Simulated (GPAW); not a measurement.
Na3P (P6_3/mmc), treated twice.

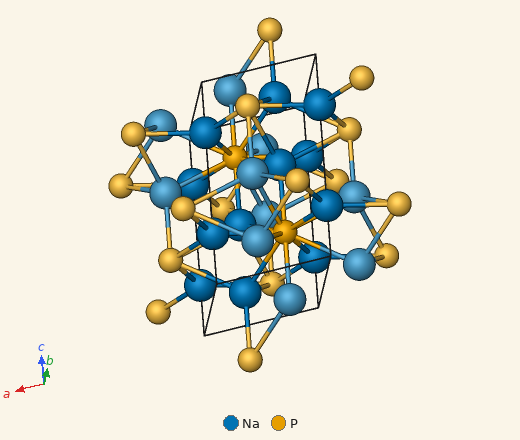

The structure (sodium blue, phosphorus orange). Some periodic images of atoms are drawn too.

Symmetry: P6_3/mmc, No. 194, hexagonal system. Conventional cell: a = 4.980 Å, b = 4.980 Å, c = 8.797 Å, α = 90.00°, β = 90.00°, γ = 120.00°. Nearest to Na lie 3 P at 2.88 Å and 6 Na at 3.23 Å. Na has 4 P at 2.93 to 3.23 Å and 7 Na at 2.94 to 3.23 Å nearest. Nearest to P lie 11 Na at 2.88 to 3.23 Å. Farther neighbours are not listed.

```
Na P
1.0
     4.98000    0.00000    0.00000
    -2.49000    4.31281    0.00000
     0.00000    0.00000    8.79700
Na P
6 2
Cartesian
  0.0000 0.0000 2.1993
  0.0000 0.0000 6.5978
  0.0000 2.8752 5.1287
  2.4900 1.4376 0.7302
  0.0000 2.8752 8.0668
  2.4900 1.4376 3.6683
  0.0000 2.8752 2.1993
  2.4900 1.4376 6.5978
```

The cell and positions come from the Crystallography Open Database and are kept as given unless a step says otherwise.

The first (GPAW, G0W0 on LDA, PAW, 3×3×1 mesh, 295 bands, screening to 78 eV, Godby-Needs plasmon pole) moved the gap on the mesh from 0.33 eV to 0.85 eV.

Q: What gap does the second give (GPAW, one-shot HSE06 on LDA, PAW, 3×3×1 mesh, static)?

1.19 eV, that is +0.34 eV from the first. A hybrid holds a fixed share of exchange, and no screening is computed.

The 3×3×1 mesh is coarse for this cell, which bears on the long-range parts of exchange and screening.

Measured cost of this study's runs, whether or not they are used above (GPAW, Na3P, 8 atoms, cutoff 450 eV), on shared hosts:

| run | level | k-mesh | bands | screening cutoff | frequencies | hardware | wall time |
| --- | --- | --- | --- | --- | --- | --- | --- |
| SCF | LDA | 6×6×4 | – | – | – | 4 MPI ranks of Arm Neoverse V1 | 20 s |
| states at fixed density | LDA | 3×3×1 | 645 | – | – | 3 MPI ranks of Arm Neoverse V1 | 68 s |
| G0W0 | LDA | 3×3×1 | 295 | 78 eV | plasmon pole | 4 MPI ranks of Arm Neoverse V1 | 32 s |
| hybrid levels | HSE06 on LDA | 3×3×1 | – | – | – | 4 MPI ranks of Arm Neoverse V1 | 3 s |

Each time is that of one step. Some steps read the files of earlier runs, which need not all be listed here.

[Paths, hosts, dates, memory and timing lines, banners, echoed tables and standing remarks are left out of the program output.]

[Logs are printed without paths, hosts, clocks, repeated set-up lines and the standing remarks that a program may print on its own settings, such as how far it seeks lower states.]

[Runs of the session that timed out or met a known fault of the program may be left out.]

[Hosts, paths, dates, database ids (printed as entryN), source tags and the programs' standing remarks are cut or masked in the printed files.]
